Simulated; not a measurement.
# BH6NSn: reading failed and doubtful runs

Aim: try 3 inputs for BH6NSn as typed, read how each ends, and find what has to change.

Method: the settings change from run to run; program: unnamed code, Gaussian basis.

### Step 1. The relaxed structure

The geometry comes from an earlier relaxation with PBE0-D4 in a triple-zeta def2 set; it is a stationary point, not always the lowest conformer. Sn takes a core potential in def2 sets; no spin-orbit term is included.

9 atoms, charge 0, spin multiplicity 1.

Atoms are counted from 1 here; the program's logs count them from 0.

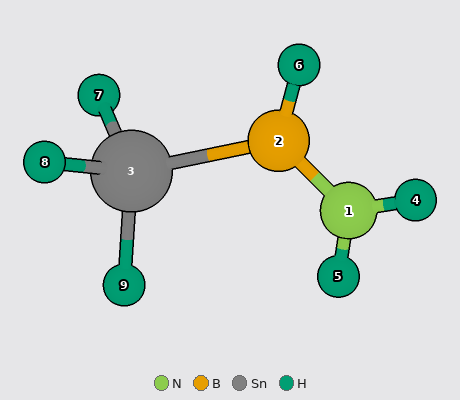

The geometry (nitrogen green, boron amber, tin grey, hydrogen teal); atoms are numbered from 1 in the order of the file.

### Step 2. Input 1

The input, in.yaml:

```yaml
crystal:
  periodic: [false, false, false]
  atoms:
    - {symbol: N, position_ang: [-0.620008, 1.189066, -1.100410]}
    - {symbol: B, position_ang: [0.313369, 0.194803, -0.868360]}
    - {symbol: Sn, position_ang: [0.324661, -0.905113, 1.093672]}
    - {symbol: H, position_ang: [-0.661808, 1.706994, -1.964178]}
    - {symbol: H, position_ang: [-1.320916, 1.469830, -0.434569]}
    - {symbol: H, position_ang: [1.100231, -0.054074, -1.735472]}
    - {symbol: H, position_ang: [1.805531, -0.745185, 1.936838]}
    - {symbol: H, position_ang: [0.051704, -2.585265, 0.913568]}
    - {symbol: H, position_ang: [-0.904264, -0.317557, 2.141911]}
basis:
  gaussian: {orbitals: cc-pVTZ-PP}
hamiltonian: {xc: {name: BHLYP}, dispersion: d4}
output: {forces: true}
```

The run is started by

```sh
dft run in.yaml --threads 2 --pin off --events-out ev --progress --plain --max-ram 4352MiB
```

Log:

```text
Functional definition: BHLYP
  name "BHLYP"
  cite "Becke, J. Chem. Phys. 98, 1372 (1993) doi:10.1063/1.464304"
  cite "Becke, Phys. Rev. A 38, 3098 (1988) doi:10.1103/PhysRevA.38.3098"
  cite "Lee, Yang & Parr, Phys. Rev. B 37, 785 (1988) doi:10.1103/PhysRevB.37.785"
  parameter a = 0.5
  exchange = (1 - a)*b88_x + a*exact_x
  correlation = lyp_c
Error: <dir> the basis set cc-pVTZ-PP has no functions for N
```

It took 0.05 s on 2 threads of Arm Neoverse V2, shared host.

**Diagnosis.** The program refused the input. The basis set is misnamed or doesn't suit the job. To mend it, name an orbital basis set that the library holds for every element here.

### Step 3. Input 2

The input, in.yaml:

```yaml
crystal:
  periodic: [false, false, false]
  atoms:
    - {symbol: N, position_ang: [-0.772307, 1.313517, -1.303221]}
    - {symbol: B, position_ang: [0.357211, 0.384435, -0.895257]}
    - {symbol: Sn, position_ang: [0.406189, -0.982547, 1.249032]}
    - {symbol: H, position_ang: [-0.658128, 1.524348, -2.189361]}
    - {symbol: H, position_ang: [-1.390171, 1.234757, -0.286588]}
    - {symbol: H, position_ang: [1.058510, -0.057508, -1.625600]}
    - {symbol: H, position_ang: [1.834059, -1.025513, 2.029706]}
    - {symbol: H, position_ang: [-0.140953, -2.676327, 0.881366]}
    - {symbol: H, position_ang: [-0.825496, -0.410053, 2.129580]}
basis:
  gaussian: {orbitals: def2-SVPD}
hamiltonian: {xc: {name: PBE0}, dispersion: d3bjatm}
accuracy: high
multiplicity: 3
output: {forces: true}
```

Launched as before.

Log:

```text
Error: YAML parse error: error: line 17 column 1: unknown field `multiplicity`, expected one of crystal, accuracy, basis, kpoints, hamiltonian, magnetization, projection, total_charge, correlation, batch, efield, external_charges, scf, relax, neb, saddle, md, ramp, phonons, dielectric, real_time, elastic, magnetic_configurations, gw, evaluate, workflow, output, checkpoint, execution
  --> <input>:17:1
   |
15 | hamiltonian: {xc: {name: PBE0}, dispersion: d3bjatm}
16 | accuracy: high
17 | multiplicity: 3
   | ^ unknown field `multiplicity`, expected one of crystal, accuracy, basis, kpoints, hamiltonian, magnetization, projection, total_charge, correlation, batch, efield, external_charges, scf, relax, neb, saddle, md, ramp, phonons, dielectric, real_time, elastic, magnetic_configurations, gw, evaluate, workflow, output, checkpoint, execution
18 | output: {forces: true}
   |
```

Wall time 0.05 s (2 threads of Arm Neoverse V2, shared host).

**Diagnosis.** Refused before any calculation. The input holds a key that doesn't belong there. Its coordinates are also moved off the relaxed structure. Cure: remove the key, or spell it as the input reference has it.

### Step 4. Input 3

The input, in.yaml:

```yaml
crystal:
  periodic: [true, true, true]
  atoms:
    - {symbol: N, position_ang: [-0.620008, 1.189066, -1.100410]}
    - {symbol: B, position_ang: [0.313369, 0.194803, -0.868360]}
    - {symbol: Sn, position_ang: [0.324661, -0.905113, 1.093672]}
    - {symbol: H, position_ang: [-0.661808, 1.706994, -1.964178]}
    - {symbol: H, position_ang: [-1.320916, 1.469830, -0.434569]}
    - {symbol: H, position_ang: [1.100231, -0.054074, -1.735472]}
    - {symbol: H, position_ang: [1.805531, -0.745185, 1.936838]}
    - {symbol: H, position_ang: [0.051704, -2.585265, 0.913568]}
    - {symbol: H, position_ang: [-0.904264, -0.317557, 2.141911]}
basis:
  gaussian: {orbitals: x2c-TZVPPall}
magnetization: {spin_polarized: true, initial_magnetization: 0}
hamiltonian: {xc: {name: B3LYP5}}
scf: {lower_state_search: light}
```

The command is unchanged.

Log:

```text
Error: YAML parse error: error: line 2 column 3: crystal: missing field `lattice` (a structure is typed as `lattice` and `atoms`, a molecule's as `atoms` in Å alone, or read from a run's directory, `checkpoint`)
 --> <input>:2:3
  |
1 | crystal:
2 |   periodic: [true, true, true]
  |   ^ crystal: missing field `lattice` (a structure is typed as `lattice` and `atoms`, a molecule's as `atoms` in Å alone, or read from a run's directory, `checkpoint`)
3 |   atoms:
4 |     - {symbol: N, position_ang: [-0.620008, 1.189066, -1.100410]}
  |
```

It took 0.05 s on 2 threads of Arm Neoverse V2, shared host.

**Diagnosis.** Refused before any calculation. The molecule is marked periodic without a cell. Fix: set periodic to false, or give a lattice.

### Step 5. How the tries ended

```csv
input,level,ended,cause,time
1,BHLYP/cc-pVTZ-PP,refused,the basis set is misnamed or doesn't suit the job,0.05 s
2,PBE0/def2-SVPD,refused,the input holds a key that doesn't belong there,0.05 s
3,B3LYP5/x2c-TZVPPall,refused,the molecule is marked periodic without a cell,0.05 s
```

In words: 3 refused. A refusal costs next to no computing time.
